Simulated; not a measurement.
## Geometry relaxation of Al7Ga8FeN16 (charge −1) (part 1 of 3)

System: Al7Ga8FeN16 (defect cell, 32 atoms in the cell, total charge −1).
Method: DFT PBE, scalar-relativistic, plane waves, PAW, spin-polarised.

The structure derives from a Materials Project entry. It belongs to a series of runs on one base structure; here: Fe on a Al site (c), charge -1, atoms relaxed at the host's cell, started again with a moment of 2 μB. Figures and captions count atoms from 1; the log counts them from 0 in places.

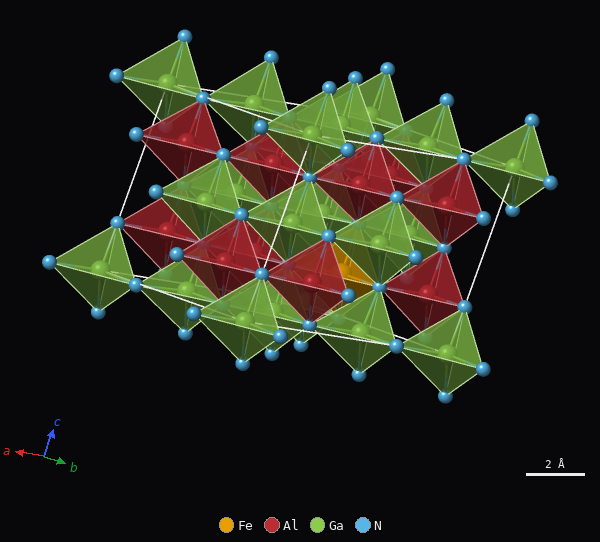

Figure 1. The starting structure (polyhedral view of the cell of the calculation, seen at an oblique angle; polyhedra are completed across the faces of the cell).

## Key numbers

- outcome: converged
- electrons treated: 222
- free energy: −44665.5383 eV
- Fermi energy: 11.109 eV
- gap on the k-point mesh: 0.15 eV
- net moment of the cell: 4.00 μB
- integrated absolute moment: 4.03 μB
- final volume: 358.41 Å³
- largest force (length of the vector) at the end: 0.022 eV/Å
- hardware: 4 threads of Intel Xeon (Granite Rapids), 64 GiB of memory available, shared host
- wall time: 26 s (CPU time 100 s)
- peak memory: 1.4 GiB

## Notes

Semilocal DFT without U tends to delocalise the d electrons of such compounds and to underestimate the gap. The k-point mesh is coarse for a cell of this size, so the results may not be converged.

## Input
```yaml
crystal:
  lattice:
    - [6.3365469518, 0.0, -4.4631407588]
    - [-6.3365469518, 0.0, -4.4631407588]
    - [0.0, 6.3365469518, 4.4631407588]
  atoms:
    - { symbol: Fe, position: [0.25, 0.5, 0.25], spin: 2.0 }
    - { symbol: Al, position: [-0.0004641595, 0.2495358405, 0.7511982337] }
    - { symbol: Al, position: [0.5004641595, 0.2516623932, 0.25] }
    - { symbol: Al, position: [0.0016623932, 0.7504641595, 0.25] }
    - { symbol: Al, position: [0.75, 0.5, 0.75] }
    - { symbol: Al, position: [0.25, 0.0, 0.75] }
    - { symbol: Al, position: [0.75, 0.0, 0.25] }
    - { symbol: Al, position: [0.4983376068, 0.7483376068, 0.7488017663] }
    - { symbol: Ga, position: [-0.0013715532, -0.0007644012, -0.0009818562] }
    - { symbol: Ga, position: [0.7507644012, 0.7497825449, 0.4993928479] }
    - { symbol: Ga, position: [0.250389697, 0.7513715532, 0.0006071521] }
    - { symbol: Ga, position: [0.7492355988, 0.2486284468, -0.0009818562] }
    - { symbol: Ga, position: [0.4997825449, 0.0007644012, 0.4993928479] }
    - { symbol: Ga, position: [0.0002174551, 0.499610303, 0.5009818562] }
    - { symbol: Ga, position: [0.5013715532, 0.500389697, 0.0006071521] }
    - { symbol: Ga, position: [0.249610303, 0.2502174551, 0.5009818562] }
    - { symbol: "N", position: [-0.0094848428, 0.2405151572, -0.0133496487] }
    - { symbol: "N", position: [0.7560450038, 0.0060450038, 0.4989878016] }
    - { symbol: "N", position: [0.2558642934, 0.0074982413, -0.0008782925] }
    - { symbol: "N", position: [0.7574982413, 0.5058642934, -0.0008782925] }
    - { symbol: "N", position: [0.5067425859, 0.2583765338, 0.5008782925] }
    - { symbol: "N", position: [0.0083765338, 0.7567425859, 0.5008782925] }
    - { symbol: "N", position: [0.5070572022, 0.7570572022, 0.0010121984] }
    - { symbol: "N", position: [0.253864806, 0.503864806, 0.5133496487] }
    - { symbol: "N", position: [0.246135194, 0.7594848428, 0.25] }
    - { symbol: "N", position: [0.9932574141, 0.4941357066, 0.751633948] }
    - { symbol: "N", position: [0.5094848428, 0.496135194, 0.25] }
    - { symbol: "N", position: [0.9929427978, 0.9939549962, 0.25] }
    - { symbol: "N", position: [0.7425017587, 0.7416234662, 0.748366052] }
    - { symbol: "N", position: [0.2441357066, 0.2432574141, 0.751633948] }
    - { symbol: "N", position: [0.7439549962, 0.2429427978, 0.25] }
    - { symbol: "N", position: [0.4916234662, 0.9925017587, 0.748366052] }
  host:
    lattice:
      - [3.1682734759, 0.0, 0.0]
      - [0.0, 3.1682734759, 0.0]
      - [0.0, 0.0, 4.4631407588]
    atoms:
      - { symbol: Al, position: [0.5, 0.5, 0.5] }
      - { symbol: Ga, position: [0.0, 0.0, 0.0] }
      - { symbol: "N", position: [0.5, 0.0, 0.7382749162] }
      - { symbol: "N", position: [0.0, 0.5, 0.2617250838] }
total_charge: -1
basis:
  ecutwfc: 420
  xc_grid: 2
kpoints:
  mp_grid: { grid: [2, 2, 2], shift: [0.5, 0.5, 0.5] }
hamiltonian:
  xc: pbe
scf:
  occupations: { method: gaussian, width: 0.01 }
output:
  forces: true
  stress: false
  eigenvalues: true
  populations: true
  charged_corrections:
    defect_position: [0.25, 0.5, 0.25]
    epsilon: [[9.6244, 0.0, 0.0], [0.0, 9.6244, 0.0], [0.0, 0.0, 9.6691]]
  write_density: true
  write_potential: true
  elf: true
  volumetric_format: npy
magnetization:
  spin_polarized: true
relax:
  adjacent_minimum: "off"
  f_tol: 0.025
  max_steps: 45
```

Launched with:
```bash
dft run input.yaml --threads 4 --pin off --max-ram 6144MiB --backend cpu --events-out ev --progress --plain --runs-dir out
```

## The program's output
```
Engine: dft, x86_64-unknown-linux-gnu
Pseudopotentials: kind: paw
Pseudopotential: Fe, paw, valence charge 16, recommended cutoff 420 eV (normal), Fe.paw
Pseudopotential: Al, paw, valence charge 3, recommended cutoff 420 eV (normal), Al.paw
Pseudopotential: Ga, paw, valence charge 13, recommended cutoff 420 eV (normal), Ga.paw
Pseudopotential: N, paw, valence charge 5, recommended cutoff 420 eV (normal), N.paw
Functional definition: PBE
  parameter kappa = 0.804
  parameter beta = 0.06672455060314922
  exchange = pbe_x(kappa = kappa, mu = beta*pi^2/3)
  correlation = pbe_c(beta = beta)
Crystal: 32 atoms, lattice volume = 358.407 Å³
Basis set: ecut = 420 eV, 6979 PW (Γ), exchange–correlation on 108×108×108 points (8 copies of the dense FFT grid, shifted against one another)
Bands: 144, of which v1, the nominal top of the filled ones, is band 111 counted from 1 (110 counted from 0)
Symmetry: 8 space group operations
Space group: I-42m (ITA 121), of the structure as read, at distance tolerance 7.1e-5 Å
Magnetic group: BNS 121.327 (UNI 987), of the structure as read, at distance tolerance 7.1e-5 Å
k-points: 3 of 8 (time reversal used)
Non-local potential: Fe, projectors of the file, l = 0: 3, l = 1: 2, l = 2: 3, l = 3: 1
Non-local potential: Al, projectors of the file, l = 0: 2, l = 1: 2, l = 2: 1
Non-local potential: Ga, projectors of the file, l = 0: 2, l = 1: 2, l = 2: 3, l = 3: 1
Non-local potential: N, projectors of the file, l = 0: 2, l = 1: 2, l = 2: 1
PAW form: soft (Blöchl's): semilocal exchange-correlation on the pseudo side does not see the compensation charge
PAW one-centre angular grid: Fe, 590 points (default); XC on 64 Gauss nodes
PAW one-centre angular grid: Al, 110 points (default); XC on 64 Gauss nodes
PAW one-centre angular grid: Ga, 590 points (default); XC on 64 Gauss nodes
PAW one-centre angular grid: N, 110 points (default); XC on 64 Gauss nodes
Initial density: superposition of atomic densities (chi_scale 0.1, normalization cell, long waves kept (reshape's long-wave potential 0.15 eV rms))
Starting moments: Σ|m| = 2 μB on 1 of 32 sites
Initial wavefunctions: pseudopotential atomic-orbital guess
Functional: x = pbe(κ = 0.804, μ = 0.2195149727645171), c = pbe(β = 0.06672455060314922)
SCF iter   1: F=—  HF=-44676.102245 eV  |F-HF|=—  |Δ(HF+E_count)|=         —  Δρ=6.56e-2 (↑6.56e-2 ↓5.52e-2)  dr2=4.79e1  dr2_m=2.33e0  M=3.709 μB ∫|m|=3.709 μB  β_m=0.30  ethr=3.10e-3  ⟨swp⟩=6.0  Hψ=3200  notcnv=0  defer=53
Mixer restart at iter 1: flushing history
preconditioner: auto → Kerker (q_TF=auto, 2.519 Å⁻¹)  [metal: Δε(μ)=0.008 eV  Ē_g=15.314 eV  σ=0.010 eV  W_gap=0.38  n_scr=86 (ndim 8)  ℏωp=28.7 eV  f_vac=0.000  D(μ)=79.80/eV (n_scr^D=1504)]
spin=Collinear: Kerker preconditioning applied to the charge; magnetization (m = ρ↑ − ρ↓) channel mixes plain (no charge-response kernel on spin).
SCF iter   2: F=—  HF=-44668.812556 eV  |F-HF|=—  |Δ(HF+E_count)|=    7.29e0  Δρ=4.22e-2 (↑4.22e-2 ↓3.61e-2)  dr2=1.78e1  dr2_m=1.51e0  M=4.000 μB ∫|m|=4.001 μB  β_m=0.53  ethr=3.10e-3  ⟨swp⟩=2.5  Hψ=1326  notcnv=0  defer=168
SCF iter   3: F=—  HF=-44665.637685 eV  |F-HF|=—  |Δ(HF+E_count)|=    3.17e0  Δρ=1.22e-2 (↑1.22e-2 ↓1.12e-2)  dr2=1.68e0  dr2_m=5.23e-2  M=4.000 μB ∫|m|=4.012 μB  β_m=0.67  ethr=3.10e-3  ⟨swp⟩=2.5  Hψ=1307  notcnv=0  defer=165
SCF iter   4: F=—  HF=-44665.500171 eV  |F-HF|=—  |Δ(HF+E_count)|=   1.38e-1  Δρ=5.80e-3 (↑5.80e-3 ↓5.25e-3)  dr2=3.57e-1  dr2_m=1.55e-3  M=4.000 μB ∫|m|=4.022 μB  β_m=0.65  ethr=7.57e-4  ⟨swp⟩=2.5  Hψ=1425  notcnv=0  defer=162
SCF iter   5: F=—  HF=-44665.504408 eV  |F-HF|=—  |Δ(HF+E_count)|=   4.24e-3  Δρ=2.14e-3 (↑2.14e-3 ↓1.72e-3)  dr2=9.23e-2  dr2_m=1.71e-3  M=4.000 μB ∫|m|=4.023 μB  β_m=0.68  ethr=1.61e-4  ⟨swp⟩=2.5  Hψ=1689  notcnv=0  defer=162
preconditioner: auto → Resta (q_TF=auto, 2.519 Å⁻¹)  ε∞=4.6  [insulator: Δε(μ)=0.016 eV  Ē_g=15.091 eV  σ=0.010 eV  W_gap=0.72  n_scr=86 (ndim 8)  ℏωp=28.7 eV  f_vac=0.000  D(μ)=22.26/eV (n_scr^D=224)  ε∞_Penn≈4.6]
spin=Collinear: Resta preconditioning applied to the charge; magnetization (m = ρ↑ − ρ↓) channel mixes plain (no charge-response kernel on spin).
SCF iter   6: F=—  HF=-44665.505371 eV  |F-HF|=—  |Δ(HF+E_count)|=         —  Δρ=1.39e-3 (↑1.11e-3 ↓1.39e-3)  dr2=1.76e-2  dr2_m=4.01e-4  M=4.000 μB ∫|m|=4.026 μB  β_m=0.68  ethr=4.16e-5  ⟨swp⟩=2.0  Hψ=1313  notcnv=0  defer=162
Mixer restart at iter 6: flushing history
SCF iter   7: F=—  HF=-44665.511553 eV  |F-HF|=—  |Δ(HF+E_count)|=   6.18e-3  Δρ=1.02e-3 (↑1.02e-3 ↓5.39e-4)  dr2=4.75e-3  dr2_m=5.15e-4  M=4.000 μB ∫|m|=4.024 μB  β_m=0.65  ethr=7.92e-6  ⟨swp⟩=2.5  Hψ=1694  notcnv=0  defer=162
SCF iter   8: F=—  HF=-44665.510329 eV  |F-HF|=—  |Δ(HF+E_count)|=   1.22e-3  Δρ=7.50e-4 (↑3.69e-4 ↓7.50e-4)  dr2=2.93e-3  dr2_m=2.91e-4  M=4.000 μB ∫|m|=4.025 μB  β_m=0.69  ethr=2.14e-6  ⟨swp⟩=2.5  Hψ=1576  notcnv=0  defer=162
SCF iter   9: F=—  HF=-44665.511038 eV  |F-HF|=—  |Δ(HF+E_count)|=   7.09e-4  Δρ=5.79e-4 (↑1.02e-4 ↓5.79e-4)  dr2=3.95e-4  dr2_m=2.85e-4  M=4.000 μB ∫|m|=4.024 μB  β_m=0.84  ethr=1.32e-6  ⟨swp⟩=2.0  Hψ=1563  notcnv=0  defer=162
SCF iter  10: F=—  HF=-44665.511384 eV  |F-HF|=—  |Δ(HF+E_count)|=   3.46e-4  Δρ=6.19e-4 (↑5.10e-5 ↓6.19e-4)  dr2=3.84e-4  dr2_m=3.29e-4  M=4.000 μB ∫|m|=4.024 μB  β_m=0.84  ethr=1.78e-7  ⟨swp⟩=2.0  Hψ=1542  notcnv=0  defer=162
SCF iter  11: F=—  HF=-44665.511680 eV  |F-HF|=—  |Δ(HF+E_count)|=   2.96e-4  Δρ=6.46e-4 (↑5.49e-5 ↓6.46e-4)  dr2=4.06e-4  dr2_m=3.59e-4  M=4.000 μB ∫|m|=4.024 μB  β_m=0.60  ethr=1.73e-7  ⟨swp⟩=2.0  Hψ=1455  notcnv=0  defer=162
SCF iter  12: F=-44665.512635 eV  HF=-44665.512251 eV  |F-HF|=3.85e-4  |Δ(HF+E_count)|=   5.71e-4  Δρ=7.13e-4 (↑1.05e-4 ↓7.13e-4)  dr2=5.26e-4  dr2_m=4.39e-4  M=4.000 μB ∫|m|=4.024 μB  β_m=0.52  ethr=1.73e-7  ⟨swp⟩=2.0  Hψ=1593  notcnv=0  defer=162
SCF iter  13: F=-44665.513569 eV  HF=-44665.513044 eV  |F-HF|=5.26e-4  |Δ(HF+E_count)|=   7.93e-4  Δρ=7.92e-4 (↑6.14e-5 ↓7.92e-4)  dr2=6.04e-4  dr2_m=5.40e-4  M=4.000 μB ∫|m|=4.024 μB  β_m=0.67  ethr=1.73e-7  ⟨swp⟩=2.0  Hψ=1574  notcnv=0  defer=162
SCF iter  14: F=-44665.515672 eV  HF=-44665.514872 eV  |F-HF|=8.00e-4  |Δ(HF+E_count)|=   1.83e-3  Δρ=9.56e-4 (↑5.19e-5 ↓9.56e-4)  dr2=8.42e-4  dr2_m=7.89e-4  M=4.000 μB ∫|m|=4.024 μB  β_m=0.79  ethr=1.73e-7  ⟨swp⟩=2.5  Hψ=1892  notcnv=0  defer=162
SCF iter  15: F=-44665.521802 eV  HF=-44665.519787 eV  |F-HF|=2.02e-3  |Δ(HF+E_count)|=   4.92e-3  Δρ=1.48e-3 (↑7.49e-5 ↓1.48e-3)  dr2=1.98e-3  dr2_m=1.89e-3  M=4.000 μB ∫|m|=4.025 μB  β_m=0.84  ethr=1.73e-7  ⟨swp⟩=3.0  Hψ=2166  notcnv=0  defer=162
SCF iter  16: F=-44665.538224 eV  HF=-44665.538073 eV  |F-HF|=1.51e-4  |Δ(HF+E_count)|=   1.83e-2  Δρ=5.05e-4 (↑9.92e-5 ↓5.05e-4)  dr2=3.54e-4  dr2_m=2.33e-4  M=4.000 μB ∫|m|=4.025 μB  β_m=1.00  ethr=1.73e-7  ⟨swp⟩=3.2  Hψ=2298  notcnv=0  defer=162
SCF iter  17: F=-44665.535784 eV  HF=-44665.517796 eV  |F-HF|=1.80e-2  |Δ(HF+E_count)|=   2.03e-2  Δρ=4.20e-3 (↑1.15e-4 ↓4.20e-3)  dr2=1.42e-2  dr2_m=1.51e-2  M=4.000 μB ∫|m|=4.024 μB  β_m=1.00  ethr=1.60e-7  ⟨swp⟩=3.0  Hψ=2263  notcnv=0  defer=162  recentre
SCF iter  18: F=-44665.517050 eV  HF=-44665.516031 eV  |F-HF|=1.02e-3  |Δ(HF+E_count)|=   1.76e-3  Δρ=1.01e-3 (↑3.69e-5 ↓1.01e-3)  dr2=8.53e-4  dr2_m=8.69e-4  M=4.000 μB ∫|m|=4.024 μB  β_m=1.00  ethr=1.60e-7  ⟨swp⟩=3.5  Hψ=2622  notcnv=0  defer=162  recentre
SCF iter  19: F=-44665.522009 eV  HF=-44665.519880 eV  |F-HF|=2.13e-3  |Δ(HF+E_count)|=   3.85e-3  Δρ=1.47e-3 (↑4.73e-5 ↓1.47e-3)  dr2=1.82e-3  dr2_m=1.86e-3  M=4.000 μB ∫|m|=4.024 μB  β_m=0.37  ethr=1.60e-7  ⟨swp⟩=3.0  Hψ=2080  notcnv=0  defer=162  recentre
SCF iter  20: F=-44665.536503 eV  HF=-44665.531860 eV  |F-HF|=4.64e-3  |Δ(HF+E_count)|=   1.20e-2  Δρ=2.22e-3 (↑8.35e-5 ↓2.22e-3)  dr2=4.19e-3  dr2_m=4.22e-3  M=4.000 μB ∫|m|=4.025 μB  β_m=0.72  ethr=1.60e-7  ⟨swp⟩=3.0  Hψ=2241  notcnv=0  defer=162  recentre
SCF iter  21: F=-44665.538229 eV  HF=-44665.537902 eV  |F-HF|=3.27e-4  |Δ(HF+E_count)|=   6.04e-3  Δρ=5.71e-4 (↑5.73e-5 ↓5.71e-4)  dr2=2.23e-4  dr2_m=2.63e-4  M=4.000 μB ∫|m|=4.025 μB  β_m=0.72  ethr=1.60e-7  ⟨swp⟩=3.0  Hψ=1977  notcnv=0  defer=162
SCF iter  22: F=-44665.538280 eV  HF=-44665.538282 eV  |F-HF|=2.29e-6  |Δ(HF+E_count)|=   3.80e-4  Δρ=3.81e-5 (↑2.12e-5 ↓3.81e-5)  dr2=4.71e-6  dr2_m=1.07e-6  M=4.000 μB ∫|m|=4.025 μB  β_m=0.17  ethr=1.01e-7  ⟨swp⟩=2.0  Hψ=1541  notcnv=0  defer=162
SCF iter  23: F=-44665.538277 eV  HF=-44665.538248 eV  |F-HF|=2.88e-5  |Δ(HF+E_count)|=   3.42e-5  Δρ=1.75e-4 (↑8.35e-6 ↓1.75e-4)  dr2=2.75e-5  dr2_m=2.59e-5  M=4.000 μB ∫|m|=4.025 μB  β_m=0.76  ethr=2.12e-9  ⟨swp⟩=2.5  Hψ=1866  notcnv=0  defer=162
SCF iter  24: F=-44665.538241 eV  HF=-44665.537997 eV  |F-HF|=2.44e-4  |Δ(HF+E_count)|=   2.51e-4  Δρ=4.97e-4 (↑1.60e-5 ↓4.97e-4)  dr2=2.02e-4  dr2_m=2.11e-4  M=4.000 μB ∫|m|=4.025 μB  β_m=0.67  ethr=2.12e-9  ⟨swp⟩=3.0  Hψ=2208  notcnv=0  defer=162  recentre
SCF iter  25: F=-44665.538280 eV  HF=-44665.538267 eV  |F-HF|=1.32e-5  |Δ(HF+E_count)|=   2.71e-4  Δρ=1.22e-4 (↑4.17e-6 ↓1.22e-4)  dr2=1.20e-5  dr2_m=1.28e-5  M=4.000 μB ∫|m|=4.025 μB  β_m=0.83  ethr=2.12e-9  ⟨swp⟩=3.0  Hψ=1878  notcnv=0  defer=162
SCF iter  26: F=-44665.538283 eV  HF=-44665.538282 eV  |F-HF|=6.02e-7  |Δ(HF+E_count)|=   1.49e-5  Δρ=2.65e-5 (↑1.65e-6 ↓2.65e-5)  dr2=5.64e-7  dr2_m=5.97e-7  M=4.000 μB ∫|m|=4.025 μB  β_m=0.90  ethr=2.12e-9  ⟨swp⟩=2.0  Hψ=1530  notcnv=0  defer=162
SCF iter  27: F=-44665.538283 eV  HF=-44665.538283 eV  |F-HF|=1.44e-8  |Δ(HF+E_count)|=   7.24e-7  Δρ=8.00e-6 (↑1.43e-6 ↓8.00e-6)  dr2=7.05e-8  dr2_m=5.14e-8  M=4.000 μB ∫|m|=4.025 μB  ethr=2.54e-10  ⟨swp⟩=16.5  Hψ=7407  notcnv=0
at 7 of the mixer's solves, the last at iteration 21, it left a direction of its history that read negative out of its fit and stepped the other way along it
SCF 1 converged in 27 iterations: F = -44665.538283 eV  dr2 = 7.05e-8
  greatest PAW one-centre occupation: 1.004 electrons in one spin orbital (limit 2), on the Fe atom at site 0 (counted from 0), in its partial waves of l = 1
relax step   1: F+E_penalty+E_count = -44665.53828290 eV  Δ(F+E_penalty+E_count) = +0.000e0 eV  max|allowed force component| = 2.110e-2 eV/Å  Δτ_max = 0.0000 Å  (27 SCF iters, dr2 threshold 1.56e-5 eV, accepted)
Initial density: handed on by an earlier stage of this run
Starting moments: Σ|m| = 2 μB on 1 of 32 sites; this step starts from the density that it was given
Initial wavefunctions: those handed on with the density
iter 1 solved again at ethr=2.13e-11 eV; its pass at ethr=3.10e-3 eV (dr2=4.73e-8 eV) is discarded
SCF iter   1: F=—  HF=-44665.538283 eV  |F-HF|=—  |Δ(HF+E_count)|=         —  Δρ=7.25e-6 (↑1.18e-6 ↓7.25e-6)  dr2=4.73e-8  dr2_m=4.48e-8  M=4.000 μB ∫|m|=4.025 μB  β_m=0.65  ethr=2.13e-11  ⟨swp⟩=1.0  Hψ=2040  notcnv=0
preconditioner: auto → Resta (q_TF=auto, 2.519 Å⁻¹)  ε∞=4.6  [insulator: Δε(μ)=0.147 eV  Ē_g=15.062 eV  σ=0.010 eV  W_gap=1.00  n_scr=86 (ndim 8)  ℏωp=28.7 eV  f_vac=0.000  D(μ)=0.00/eV (n_scr^D=0)  ε∞_Penn≈4.6]
spin=Collinear: Resta preconditioning applied to the charge; magnetization (m = ρ↑ − ρ↓) channel mixes plain (no charge-response kernel on spin).
SCF iter   2: F=-44665.538283 eV  HF=-44665.538283 eV  |F-HF|=1.31e-10  |Δ(HF+E_count)|=   5.78e-8  Δρ=3.31e-6 (↑5.30e-7 ↓3.31e-6)  dr2=1.15e-8  dr2_m=9.32e-9  M=4.000 μB ∫|m|=4.025 μB  ethr=2.13e-11  ⟨swp⟩=5.0  Hψ=4540  notcnv=0
SCF 2 converged in 2 iterations: F = -44665.538283 eV  dr2 = 1.15e-8
relax step   2: F+E_penalty+E_count = -44665.53828293 eV  Δ(F+E_penalty+E_count) = -2.345e-8 eV  max|allowed force component| = 2.110e-2 eV/Å  Δτ_max = 0.0000 Å  (2 SCF iters, accepted)
```
